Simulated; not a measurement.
# In2Te3 (model structure) sheet: optical absorption

Aim: how much light one layer of In2Te3 (model structure) absorbs, and at which energies. The structure is a model built here, which may or may not match a known phase.

Main program and level: unnamed code; DFT, PBE, plane-wave PAW, default files, scalar-relativistic, independent-particle optical response without local fields.

## Step 1: The structure

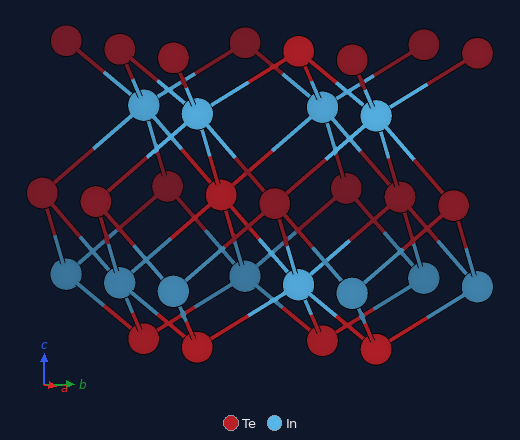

Start, viewed from the side, with the c axis up; tellurium red, indium blue. Some periodic images of atoms are drawn too.

The cell holds 5 atoms: 3 Te and 2 In. Its edges and angles: a = 4.276 Å, b = 4.275 Å, c = 37.534 Å, α = 90.0°, β = 90.0°, γ = 60.0°. All Se replaced by Te in a single layer of In2Se3. Vacuum lies along c. The height across the vacuum is the one that the program set for its solve, not the one typed.

## Step 2: Relaxation

Spectra hang on bond lengths, so the cell is first brought to its minimum.

This step: DFT, PBE, plane-wave PAW, default files, scalar-relativistic, relaxation.

Contents of input.yaml:

```yaml
crystal:
  lattice:
    - [4.27569559, 0.0, 0.0]
    - [2.13584183, 3.70369604, 0.0]
    - [0.0, 0.0, 22.38511104]
  atoms:
    - { symbol: Te, position: [0.6664557, 0.66659413, 0.65338251] }
    - { symbol: Te, position: [0.99876171, 0.99970016, 0.34661749] }
    - { symbol: Te, position: [0.33260871, 0.33314714, 0.5] }
    - { symbol: In, position: [0.0, 0.0, 0.58986681] }
    - { symbol: In, position: [0.66521741, 0.66629429, 0.41013319] }
  periodic: [true, true, false]
kpoints:
  mp_grid: { grid: [7, 7, 1] }
scf:
  occupations: { method: fermi_dirac, width: 0.05 }
hamiltonian:
  xc: pbe
  pseudopotentials: { kind: paw }
output:
  forces: true
  stress: true
relax:
  f_tol: 0.02
  max_steps: 50
  cell: {}
```

Run with:

```sh
> dft run input.yaml --threads 4 --pin off --max-ram 8192MiB --backend cpu --events-out ev --progress --plain --runs-dir out
```

Numbers of over 12 decimals in the logs are rounded to 6 here.

Output:

```text
Warning: crystal.periodic: the lattice vector that does not repeat stood 0.000° off the slab's normal, 22.385 Å along it as the deck builds it. The run solves the slab on a vector along the normal, 37.534 Å long, with every atom where it was (on the deck's vector they left 15.52 Å outside them, and the widest stretch free of ions among them is 2.01 Å). A fractional position that the run reports is one of the run's ce [...]
crystal.periodic: the lattice vector that does not repeat stood 0.000° off the slab's normal, 22.385 Å along it as the deck builds it. The run solves the slab on a vector along the normal, 37.534 Å long, with every atom where it was (on the deck's vector they left 15.52 Å outside them, and the widest stretch free of ions among them is 2.01 Å). A fractional position that the run reports is one of the run's cell, which [...]
Engine: dft, x86_64-unknown-linux-gnu
Pseudopotentials: kind: paw
Pseudopotential: Te, paw, valence charge 16, recommended cutoff 420 eV (normal), Te.paw
Pseudopotential: In, paw, valence charge 13, recommended cutoff 420 eV (normal), In.paw
Functional definition: PBE
  parameter kappa = 0.804
  parameter beta = 0.066725
  exchange = pbe_x(kappa = kappa, mu = beta*pi^2/3)
  correlation = pbe_c(beta = beta)
Crystal: 5 atoms, lattice volume = 594.383 Å³
Basis set: ecut = 420 eV, 11555 PW (Γ), exchange–correlation on 60×60×512 points (8 copies of the dense FFT grid, shifted against one another)
Bands: 45, of which v1, the nominal top of the filled ones, is band 37 counted from 1 (36 counted from 0)
Symmetry: 2 space group operations
Space group: P-1 (ITA 2), of the structure as read, at distance tolerance 8.4e-5 Å
k-points: 25 of 49
Non-local potential: Te, projectors of the file, l = 0: 2, l = 1: 2, l = 2: 2, l = 3: 2
Non-local potential: In, projectors of the file, l = 0: 2, l = 1: 2, l = 2: 2, l = 3: 2
PAW form: soft (Blöchl's): semilocal exchange-correlation on the pseudo side does not see the compensation charge
PAW one-centre angular grid: Te, 590 points (default); XC on 64 Gauss nodes
PAW one-centre angular grid: In, 590 points (default); XC on 64 Gauss nodes
Initial density: superposition of atomic densities (neutral atoms: chi_scale 0, normalization atom), corrected by the library's trained network
Initial wavefunctions: pseudopotential atomic-orbital guess
Functional: x = pbe(κ = 0.804, μ = 0.219515), c = pbe(β = 0.066725)
SCF iter   1: F=—  HF=-32136.675008 eV  |F-HF|=—  |Δ(HF+E_count)|=         —  Δρ=1.01e-3  dr2=1.06e-2  ethr=1.77e-3  ⟨swp⟩=15.0  Hψ=7117  notcnv=0  defer=11
preconditioner: auto → LDOS  [metal: Δε(μ)=0.052 eV  Ē_g=12.882 eV  σ=0.050 eV  W_gap=0.24  n_scr=88 (ndim 8)  ℏωp=10.1 eV  f_vac=0.715  D(μ)=3.06/eV (n_scr^D=10)  β→1.0]
SCF iter   2: F=—  HF=-32136.671072 eV  |F-HF|=—  |Δ(HF+E_count)|=   3.94e-3  Δρ=4.93e-4  dr2=2.63e-3  ethr=1.44e-5  ⟨swp⟩=3.6  Hψ=2995  notcnv=0  defer=48
SCF iter   3: F=—  HF=-32136.670414 eV  |F-HF|=—  |Δ(HF+E_count)|=   6.58e-4  Δρ=2.12e-4  dr2=4.26e-4  ethr=3.55e-6  ⟨swp⟩=2.9  Hψ=2232  notcnv=0  defer=48
SCF iter   4: F=—  HF=-32136.670333 eV  |F-HF|=—  |Δ(HF+E_count)|=   8.09e-5  Δρ=5.99e-5  dr2=6.41e-5  ethr=5.76e-7  ⟨swp⟩=3.6  Hψ=2523  notcnv=0  defer=48
SCF iter   5: F=—  HF=-32136.670222 eV  |F-HF|=—  |Δ(HF+E_count)|=   1.12e-4  Δρ=2.10e-5  dr2=6.70e-6  ethr=8.66e-8  ⟨swp⟩=2.1  Hψ=2029  notcnv=0  defer=48
SCF iter   6: F=—  HF=-32136.670221 eV  |F-HF|=—  |Δ(HF+E_count)|=   2.74e-7  Δρ=7.21e-6  dr2=1.01e-6  ethr=9.05e-9  ⟨swp⟩=3.0  Hψ=2167  notcnv=0  defer=48
SCF iter   7: F=—  HF=-32136.670221 eV  |F-HF|=—  |Δ(HF+E_count)|=   7.50e-8  Δρ=3.13e-6  dr2=2.72e-7  ethr=1.36e-9  ⟨swp⟩=3.0  Hψ=2001  notcnv=0  defer=48
SCF iter   8: F=-32136.670221 eV  HF=-32136.670221 eV  |F-HF|=4.99e-8  |Δ(HF+E_count)|=   7.52e-8  Δρ=1.13e-6  dr2=1.59e-8  ethr=1.35e-10  ⟨swp⟩=6.1  Hψ=4188  notcnv=0
SCF 1 converged in 8 iterations: F = -32136.670221 eV  dr2 = 1.59e-8
  greatest PAW one-centre occupation: 0.998 electrons in one spin orbital (limit 2), on the Te atom at site 2 (counted from 0), in its partial waves of l = 2
relax step   1: F+E_penalty+E_count = -32136.67022143 eV  Δ(F+E_penalty+E_count) = +0.000e0 eV  max|allowed force component| = 5.410e-1 eV/Å  Δτ_max = 0.0000 Å  P = +1.322 N/m  Ω = 594.383 Å³  fix = [c, alpha, beta]  reactions: c +0.000 N/m; alpha +0.000, beta +0.000 N/m/rad  (8 SCF iters, dr2 threshold 1.00e-7 eV, accepted)
Crystal: 5 atoms, lattice volume = 594.204 Å³
Initial density: handed on by an earlier stage of this run
Initial wavefunctions: those handed on with the density
iter 1 solved again at ethr=1.53e-4 eV; its pass at ethr=3.10e-3 eV (dr2=1.13e-1 eV) is discarded
SCF iter   1: F=—  HF=-32136.714517 eV  |F-HF|=—  |Δ(HF+E_count)|=         —  Δρ=2.61e-3  dr2=8.90e-2  ethr=1.53e-4  ⟨swp⟩=4.2  Hψ=6238  notcnv=0  defer=2
preconditioner: auto → LDOS  [metal: Δε(μ)=0.050 eV  Ē_g=12.644 eV  σ=0.050 eV  W_gap=0.24  n_scr=88 (ndim 8)  ℏωp=10.1 eV  f_vac=0.704  D(μ)=2.17/eV (n_scr^D=8)  β→1.0]
SCF iter   2: F=—  HF=-32136.706012 eV  |F-HF|=—  |Δ(HF+E_count)|=   8.50e-3  Δρ=7.85e-4  dr2=4.41e-3  ethr=1.20e-4  ⟨swp⟩=4.1  Hψ=1874  notcnv=0  defer=6
SCF iter   3: F=—  HF=-32136.704892 eV  |F-HF|=—  |Δ(HF+E_count)|=   1.12e-3  Δρ=2.28e-4  dr2=1.11e-3  ethr=5.95e-6  ⟨swp⟩=3.0  Hψ=2425  notcnv=0  defer=5
SCF iter   4: F=—  HF=-32136.704765 eV  |F-HF|=—  |Δ(HF+E_count)|=   1.27e-4  Δρ=1.10e-4  dr2=1.52e-4  ethr=1.50e-6  ⟨swp⟩=2.0  Hψ=1372  notcnv=0  defer=5
SCF iter   5: F=—  HF=-32136.704644 eV  |F-HF|=—  |Δ(HF+E_count)|=   1.22e-4  Δρ=2.11e-5  dr2=1.99e-5  ethr=2.06e-7  ⟨swp⟩=2.2  Hψ=1990  notcnv=0  defer=5
SCF iter   6: F=-32136.704642 eV  HF=-32136.704642 eV  |F-HF|=6.31e-8  |Δ(HF+E_count)|=   1.38e-6  Δρ=5.32e-6  dr2=1.84e-7  ethr=6.76e-10  ⟨swp⟩=6.1  Hψ=5719  notcnv=0
SCF 2 converged in 6 iterations: F = -32136.704642 eV  dr2 = 1.84e-7
relax step   2: F+E_penalty+E_count = -32136.70464242 eV  Δ(F+E_penalty+E_count) = -3.442e-2 eV  max|allowed force component| = 3.340e-1 eV/Å  Δτ_max = 0.1944 Å  P = -1.053 N/m  Ω = 594.204 Å³  energy of the carried Pulay correction = +9.878e-6 eV  fix = [c, alpha, beta]  reactions: c -0.000 N/m; alpha -0.000, beta +0.000 N/m/rad  (6 SCF iters, dr2 threshold 5.00e-7 eV, accepted)
Crystal: 5 atoms, lattice volume = 593.176 Å³
Basis set: ecut = 420 eV, 11547 PW (Γ), exchange–correlation on 60×60×512 points (8 copies of the dense FFT grid, shifted against one another)
iter 1 solved again at ethr=1.08e-5 eV; its pass at ethr=3.10e-3 eV (dr2=8.01e-3 eV) is discarded
SCF iter   1: F=—  HF=-32136.731396 eV  |F-HF|=—  |Δ(HF+E_count)|=         —  Δρ=9.78e-4  dr2=9.33e-3  ethr=1.08e-5  ⟨swp⟩=3.6  Hψ=5961  notcnv=0
preconditioner: auto → LDOS  [metal: Δε(μ)=0.059 eV  Ē_g=12.743 eV  σ=0.050 eV  W_gap=0.28  n_scr=88 (ndim 8)  ℏωp=10.1 eV  f_vac=0.709  D(μ)=2.40/eV (n_scr^D=10)  β→1.0]
SCF iter   2: F=—  HF=-32136.730280 eV  |F-HF|=—  |Δ(HF+E_count)|=   1.12e-3  Δρ=2.37e-4  dr2=4.65e-4  ethr=1.08e-5  ⟨swp⟩=2.2  Hψ=1580  notcnv=0
SCF iter   3: F=—  HF=-32136.730183 eV  |F-HF|=—  |Δ(HF+E_count)|=   9.77e-5  Δρ=7.10e-5  dr2=1.66e-4  ethr=6.29e-7  ⟨swp⟩=4.0  Hψ=2603  notcnv=0
SCF iter   4: F=—  HF=-32136.730170 eV  |F-HF|=—  |Δ(HF+E_count)|=   1.29e-5  Δρ=4.41e-5  dr2=1.81e-5  ethr=2.24e-7  ⟨swp⟩=3.1  Hψ=2108  notcnv=0
SCF iter   5: F=—  HF=-32136.730165 eV  |F-HF|=—  |Δ(HF+E_count)|=   4.65e-6  Δρ=1.00e-5  dr2=2.91e-6  ethr=2.44e-8  ⟨swp⟩=2.3  Hψ=1962  notcnv=0
SCF iter   6: F=-32136.730165 eV  HF=-32136.730165 eV  |F-HF|=2.34e-8  |Δ(HF+E_count)|=   2.34e-7  Δρ=2.45e-6  dr2=7.42e-8  ethr=6.76e-10  ⟨swp⟩=6.4  Hψ=4550  notcnv=0
SCF 3 converged in 6 iterations: F = -32136.730165 eV  dr2 = 7.42e-8
relax step   3: F+E_penalty+E_count = -32136.73016483 eV  Δ(F+E_penalty+E_count) = -2.552e-2 eV  max|allowed force component| = 1.379e-2 eV/Å  Δτ_max = 0.0741 Å  P = -0.210 N/m  Ω = 593.176 Å³  energy of the carried Pulay correction = +6.669e-5 eV  fix = [c, alpha, beta]  reactions: c +0.000 N/m; alpha +0.000, beta -0.000 N/m/rad  (6 SCF iters, dr2 threshold 5.00e-7 eV, accepted)
[...]
relax step   4: F+E_penalty+E_count = -32136.73066119 eV  Δ(F+E_penalty+E_count) = -4.964e-4 eV  max|allowed force component| = 1.410e-2 eV/Å  Δτ_max = 0.0049 Å  P = -0.028 N/m  Ω = 590.952 Å³  energy of the carried Pulay correction = +1.902e-4 eV  fix = [c, alpha, beta]  reactions: c -0.000 N/m; alpha +0.000, beta +0.000 N/m/rad  (5 SCF iters, dr2 threshold 4.10e-8 eV, accepted)
Initial wavefunctions: pseudopotential atomic-orbital guess (no wavefunctions were taken with the density)
iter 1 solved again at ethr=2.10e-6 eV; its pass at ethr=3.10e-3 eV (dr2=1.56e-3 eV) is discarded
SCF iter   1: F=—  HF=-32136.730552 eV  |F-HF|=—  |Δ(HF+E_count)|=         —  Δρ=5.35e-6  dr2=7.21e-8  ethr=2.10e-6  ⟨swp⟩=4.2  Hψ=10418  notcnv=0
eigensolver tolerance schedule: the retry pair's looser diagonalisation over-reported the residual by 21564.59 of it (diagonalisation noise at an unbounded share of the residual, at the tolerance the schedule requests for it); recorded, not acted on — ethr = c·dr2/N_el stays at c = 1.0e-1
preconditioner: auto → LDOS  [metal: Δε(μ)=0.062 eV  Ē_g=12.750 eV  σ=0.050 eV  W_gap=0.30  n_scr=88 (ndim 8)  ℏωp=10.1 eV  f_vac=0.709  D(μ)=2.35/eV (n_scr^D=10)  β→1.0]
SCF iter   2: F=—  HF=-32136.730471 eV  |F-HF|=—  |Δ(HF+E_count)|=   8.10e-5  Δρ=5.08e-6  dr2=1.31e-7  ethr=9.75e-11  ⟨swp⟩=5.9  Hψ=4374  notcnv=0
SCF iter   3: F=—  HF=-32136.730471 eV  |F-HF|=—  |Δ(HF+E_count)|=   6.13e-8  Δρ=1.16e-6  dr2=4.83e-9  ethr=9.75e-11  ⟨swp⟩=2.0  Hψ=2053  notcnv=0
SCF iter   4: F=—  HF=-32136.730471 eV  |F-HF|=—  |Δ(HF+E_count)|=  1.86e-10  Δρ=4.36e-7  dr2=2.83e-9  ethr=6.53e-12  ⟨swp⟩=3.0  Hψ=2342  notcnv=0
SCF iter   5: F=—  HF=-32136.730471 eV  |F-HF|=—  |Δ(HF+E_count)|=   2.33e-9  Δρ=9.22e-8  dr2=1.17e-10  ethr=3.83e-12  ⟨swp⟩=2.3  Hψ=1979  notcnv=0
SCF iter   6: F=-32136.730471 eV  HF=-32136.730471 eV  |F-HF|=1.96e-10  |Δ(HF+E_count)|=  3.38e-10  Δρ=2.06e-8  dr2=4.12e-12  ethr=1.00e-12  ⟨swp⟩=7.8  Hψ=7074  notcnv=0
SCF 5 converged in 6 iterations: F = -32136.730471 eV  dr2 = 4.12e-12
relax step   5: F+E_penalty+E_count = -32136.73047077 eV  Δ(F+E_penalty+E_count) = +1.904e-4 eV  max|allowed force component| = 1.412e-2 eV/Å  Δτ_max = 0.0000 Å  P = -0.028 N/m  Ω = 590.952 Å³  fix = [c, alpha, beta]  reactions: c +0.000 N/m; alpha +0.000, beta +0.000 N/m/rad  stress off target by 3.23e-2 N/m on what of the cell is left free  SCF on the basis re-selected at this cell (its energy is not comparable with the rows above)  (6 SCF iters)
basis re-selected at this cell: Δ(F+E_penalty+E_count) = +1.904e-4 eV, ΔP = -0.000 N/m vs the last step (what re-selecting the basis moved, of the pressure what is left beyond the Pulay correction that the steps carried, after the strain that the cell walked since its last selection, with what the two solves' SCF thresholds leave and, on support functions, any second-order correction that the steps lacked; it is no m [...]
SCF converged after 6 iterations
Free energy (F): -32136.730471 eV
Harris-Foulkes:  -32136.730471 eV  (|F-HF|=1.96e-10)
Internal energy: -32136.711226 eV  (E = F + TS)
E sigma→0 (E₀):  -32136.720848 eV
Entropy (-TS):   -0.019245 eV (-3.849 meV/atom)
Fermi energy:    -5.405235 eV
--- Per-component energies (eV) ---
  E_band       = -1867.876962
  E_kinetic    = 1024.735934
  E_local      = -204822.084993  (includes V_loc(G=0)·N_el)
  E_nonlocal   = -195.249489
  E_hartree    = 102191.114463
  E_xc         = -801.090534
  E_vxc        = -507.872263  (∫ρ·V_xc dr)
  E_paw        = -22298.755206  (= ΣΔE_a)
  E_vpaw       = -1749.634916  (= ΣTr[D̂ρ^β])
  E_aug_tail   = -0.000500  (compensation charges beyond the density's cutoff)
  E_ewald      = 92764.619100
  E_smearing   = -0.019245  (= −TS)
  E_closure    = -0.000000  (closes the sum)
  Σ components = -32136.730471   (vs F -32136.730471, Δ=0.00e0)
--- Forces (eV/Å), atoms counted from 1 ---
  atom   1  Te    -0.00007759    -0.00000935    -0.00108383
  atom   2  Te     0.00007759     0.00000935     0.00108383
  atom   3  Te     0.00000000     0.00000000     0.00000000
  atom   4  In    -0.00034533    -0.00009005     0.01412479
  atom   5  In     0.00034533     0.00009005    -0.01412479
  max |Σ_I F_I| component: 0.00e0 eV/Å
--- 2D stress c σ (N/m, compression-positive) ---
       -0.026946       0.003890      -0.000000
        0.003890      -0.029437      -0.000000
       -0.000000      -0.000000      -0.000000
  P = ½ c Tr σ = -0.0282 N/m
--- Relaxed structure (4 steps of the walk, 4 accepted, 1 SCFs on fresh bases) ---
  F+E_penalty+E_count = -32136.73047077 eV   max|allowed force component| = 1.412e-2 eV/Å   (the final SCF, on the basis selected at the relaxed cell)
  cell:  # Å, volume = 590.9524 Å³
    - [4.263618, 0.000516966, 0]
    - [2.130257, 3.693009, 0]
    - [0, 0, 37.533938]
  atoms:
    - { symbol: Te, position: [0.666023, 0.666502, 0.392844] }
    - { symbol: Te, position: [0.999194, 0.999792, 0.203553] }
    - { symbol: Te, position: [0.332609, 0.333147, 0.298198] }
    - { symbol: In, position: [-0.000588541, -0.000139245, 0.351753] }
    - { symbol: In, position: [0.665806, 0.666434, 0.244643] }
```

It took 13 s on 4 threads of AMD EPYC 9R45, shared host; peak memory 1.4 GiB.

With the open boundary the program solves in a cell lengthened to 37.5 Å along the normal; volumes below are of that cell.

Relaxation path:

| step | energy less that of the first step (eV) | largest force component (eV/Å) | volume (Å³) |
| --- | --- | --- | --- |
| 1 | 0.0000 | 0.5410 | 594.38 |
| 2 | -0.0344 | 0.3340 | 594.20 |
| 3 | -0.0599 | 0.0138 | 593.18 |
| 4 | -0.0604 | 0.0141 | 590.95 |
| 5* | -0.0602 | 0.0141 | 590.95 |

Relaxation steps marked * repeat the geometry before them on a plane-wave basis chosen anew for their cell, so energy and pressure can jump there.

Forces are held to the 2 operations that the run works with; a distortion that breaks them can't arise in this run.

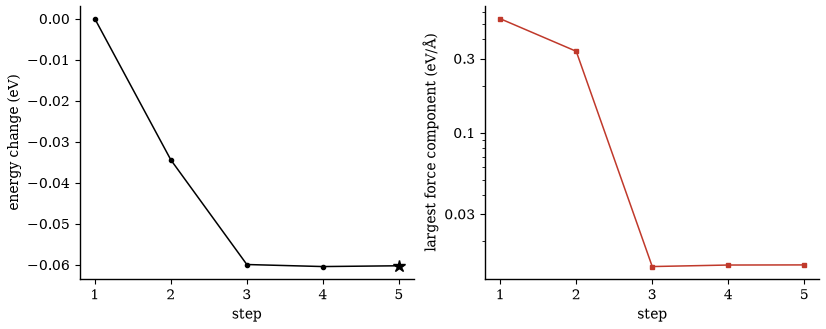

Energy and largest force along the relaxation. Stars mark steps on a basis chosen anew.

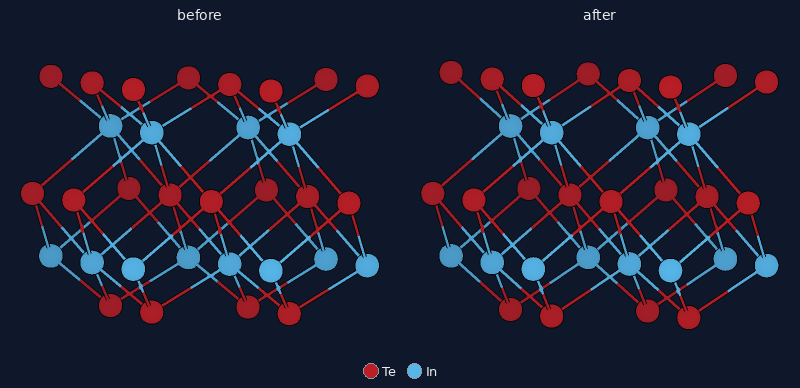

Before and after, at one scale.

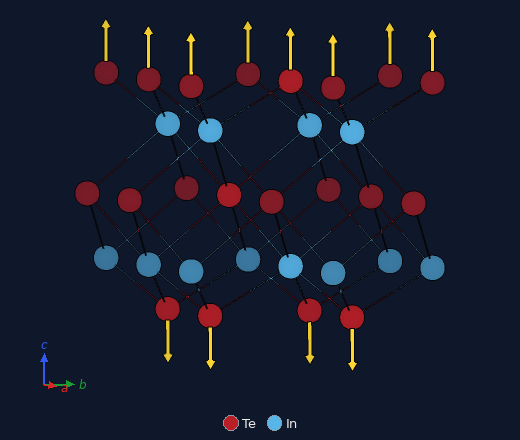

Displacements in the relaxation, exaggerated, measured against the changing cell; the longest in the cell stands for 0.12 Å. Some periodic images of atoms are drawn too.

| cell as run | before | after | change |
| --- | --- | --- | --- |
| a (Å) | 4.276 | 4.264 | -0.3 % |
| b (Å) | 4.275 | 4.263 | -0.3 % |
| γ (°) | 60.03 | 60.02 | -0.0 % |

The atoms that moved most (Å, along periodic axes as changes of fractional coordinates times the final cell, across vacuum about the mean position):

| atom | dx | dy | dz | length |
| --- | --- | --- | --- | --- |
| Te2 | 0.002 | 0.000 | -0.119 | 0.119 |
| Te1 | -0.002 | 0.000 | 0.119 | 0.119 |

Final coordinates:

```xyz
5
Lattice="4.2636 0.0005 0.0000 2.1303 3.6930 0.0000 0.0000 0.0000 37.5339" Properties=species:S:1:pos:R:3
Te    4.2595    2.4617   14.7450
Te    6.3900    3.6928    7.6401
Te    2.1278    1.2305   11.1926
In   -0.0028   -0.0005   13.2027
In    4.2584    2.4615    9.1824
```

The relaxation ends with a largest force component of 0.014 eV/Å.

[end of part 1 of 2]

[Logs are printed without paths, hosts, clocks, repeated set-up lines and the standing remarks that a program may print on its own settings, such as how far it seeks lower states.]

[Hosts, paths, dates, database ids (printed as entryN), source tags and the programs' standing remarks are cut or masked in the printed files.]
